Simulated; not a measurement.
# Relaxation around an H interstitial in GaP

An H interstitial in GaP, a crystal with space group F4̄3m: charge state +1, in a supercell of 55 atoms. The atoms were relaxed with r²SCAN.

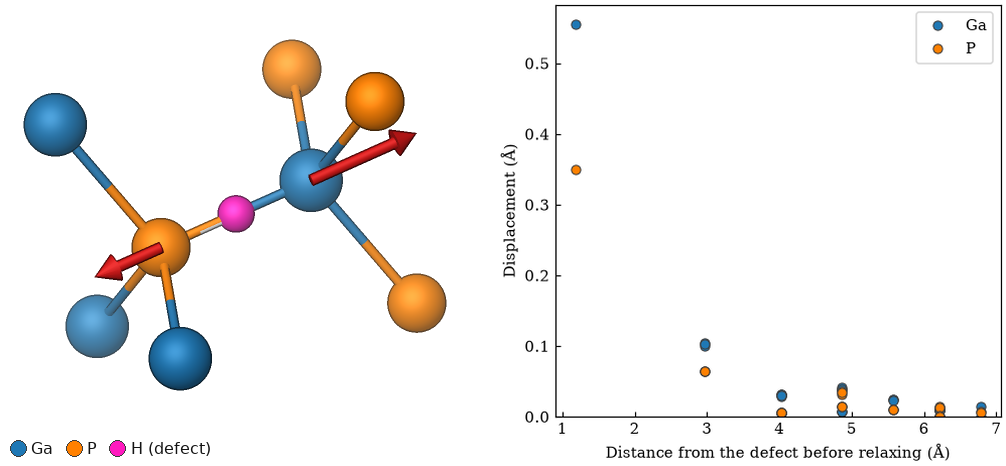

Left: the surroundings of the defect before relaxing, with arrows 3 times as long as the displacements. Right: how far each other atom moves.

The nearest neighbours of the H atom are one Ga and one P. Their distance from it grows from 1.18 to 1.63 Å on average. They don't all do so alike: afterwards they lie between 1.42 and 1.85 Å away. H itself leaves the site's centre by 0.11 Å. The largest displacement of another atom is 0.56 Å; beyond 5.8 Å, half the shortest distance between a defect and its periodic image, no atom moves by more than 0.02 Å.

Measured cost: 13 min on 4 threads of Arm Neoverse V1, shared host (relaxation of atoms, r2SCAN, Ga27P27H, 55 atoms, charge +1, k-mesh 2×2×2, cutoff 500 eV).
